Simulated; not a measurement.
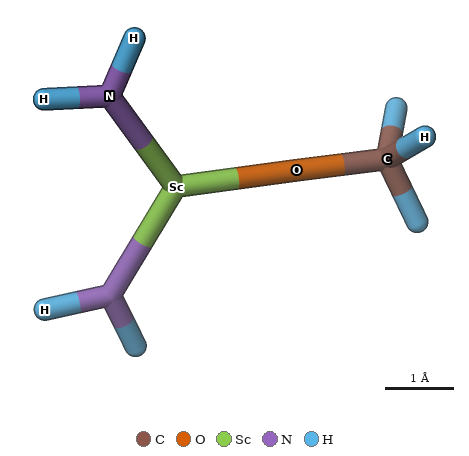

Figure 1. The structure (stick view, seen at a tilt). Sticks mark near contacts. Bond lengths as drawn: C–H 1.10 Å, C–O 1.38 Å, H–N 1.01 Å, N–Sc 2.00 Å and O–Sc 1.87 Å.

# Run report: CH7N2OSc, single-point calculation

CH7N2OSc, SMILES C[O][Sc]([NH2])[NH2], computed with RKS SPW92 (LDA)/def2-TZVPP.

The geometry comes from this level: PBE0-D4/def2-TZVP.

## Input file
```yaml
crystal:
  periodic: [false, false, false]
  atoms:
    - {symbol: C, position_ang: [-2.397336, 0.382939, 0.692254]}
    - {symbol: O, position_ang: [-1.086247, 0.169314, 0.305246]}
    - {symbol: Sc, position_ang: [0.691337, -0.111070, -0.202341]}
    - {symbol: N, position_ang: [2.085637, 1.265167, 0.180149]}
    - {symbol: N, position_ang: [1.224962, -1.793644, -1.134218]}
    - {symbol: H, position_ang: [-3.026405, 0.644335, -0.168186]}
    - {symbol: H, position_ang: [-2.470615, 1.202026, 1.419161]}
    - {symbol: H, position_ang: [-2.826156, -0.514833, 1.155595]}
    - {symbol: H, position_ang: [3.068466, 1.198848, -0.055663]}
    - {symbol: H, position_ang: [1.953209, 2.156590, 0.640510]}
    - {symbol: H, position_ang: [2.159267, -2.032610, -1.443984]}
    - {symbol: H, position_ang: [0.623882, -2.567041, -1.388524]}
basis:
  gaussian: {orbitals: def2-TZVPP}
hamiltonian: {xc: lda}
output: {orbitals: {seedname: orbitals}}
```

Run on 4 threads of AMD EPYC, 31 GiB of memory available, shared host.

Launched with:
```bash
dft run in.yaml --threads 4 --pin off --events-out ev --progress --plain --max-ram 11315MiB
```

## Output
```
Functional definition: SPW92
  name "SPW92"
  cite "Dirac, Proc. Camb. Phil. Soc. 26, 376 (1930) doi:10.1017/S0305004100016108"
  cite "Slater, Phys. Rev. 81, 385 (1951) doi:10.1103/PhysRev.81.385"
  cite "Perdew & Wang, Phys. Rev. B 45, 13244 (1992) doi:10.1103/PhysRevB.45.13244"
  exchange = slater_x
  correlation = pw_c
1493 factors; their error is unknown
mean field evaluation 1: about -26750.2702 eV, gradient 1.3e2 eV
mean field evaluation 2: about -26397.3967 eV, gradient 4.4e2 eV
mean field evaluation 4: about -26774.7329 eV, gradient 6.1e1 eV
mean field evaluation 8: about -26781.8938 eV, gradient 6.9e-1 eV
mean field evaluation 16: about -26781.8449 eV, gradient 7.7e-4 eV
mean field -26781.84489673 eV, -984.2146465682 hartree, gradient 6.4e-5 eV, S^2 0.000000; 0 other end points of the search recorded, 0 dependent functions left out
reference -26781.84495473 eV, -984.2146487000 hartree; 28, 28 occupied and 258, 258 virtual orbitals, 1493 factors
Total energy: -26781.84495473 eV, -984.2146487000 hartree
```

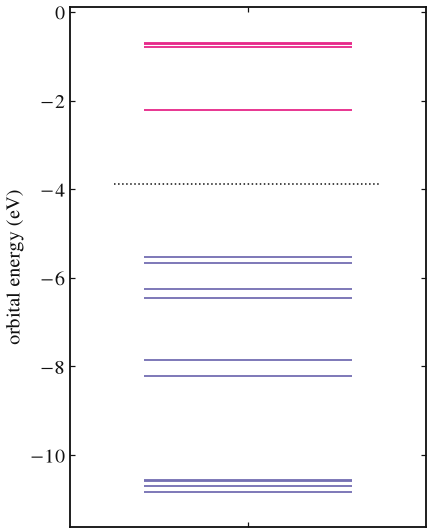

Figure 2. Orbital energies near the frontier; the dotted line parts filled from empty levels, and levels within 0.02 eV of each other stand side by side. Highest filled −5.54 eV, lowest empty −2.21 eV, 3.33 eV apart.

## Results in brief

| quantity | value |
| --- | --- |
| outcome | converged |
| total energy | −26781.8450 eV |
| SCF solution under orbital rotations | stable |
| HOMO | −5.54 eV |
| LUMO | −2.21 eV |
| wall time | 1.6 s (CPU time 5.3 s) |
| peak memory | 0.39 GiB |
